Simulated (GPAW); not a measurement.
# NaCl: which peaks come from the k-mesh?

NaCl (space group Fm3̄m, No. 225), with a = 5.620 Å. Two runs with LDA in GPAW differ in the mesh of k-points alone. The plot shows ε₂, with Lorentzian lines of 0.30 eV full width.

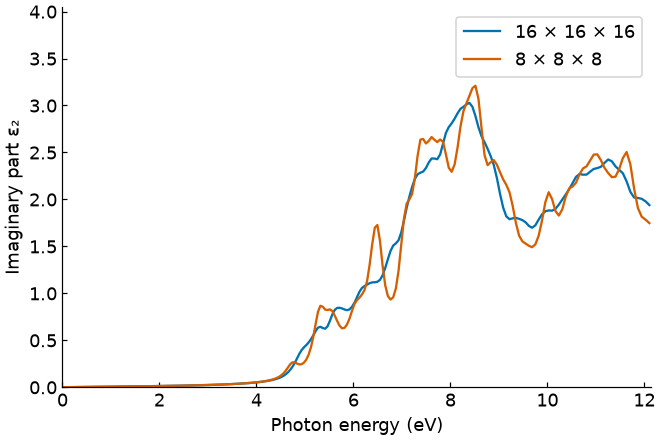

The two curves differ by up to 19 % of the tallest peak. The coarse mesh has a peak at 6.5 eV where the fine one gives less than two thirds of the height. With few points each transition shows as a line of its own, so such peaks belong largely to the sampling, not to the crystal. The dielectric constant ε∞ is less sensitive: 2.44 on both meshes.

Values given without a source come from calculations.

Wall times in the study that this comes from, which may hold more runs than are used here (GPAW, LDA, NaCl, 2 atoms, cutoff 500 eV), all on 1 thread of Arm Neoverse V1, shared host:

| run | k-mesh | local-field cutoff | wall time |
| --- | --- | --- | --- |
| SCF | 7×7×7 | – | 5.6 s |
| states at fixed density | 16×16×16 | – | 2.2 min |
| dielectric function | 16×16×16 | 50 eV | 17 s |
| states at fixed density | 8×8×8 | – | 27 s |
| dielectric function | 8×8×8 | 50 eV | 5 s |

Each time is that of one step. Some steps read the files of earlier runs, which need not all be listed here.
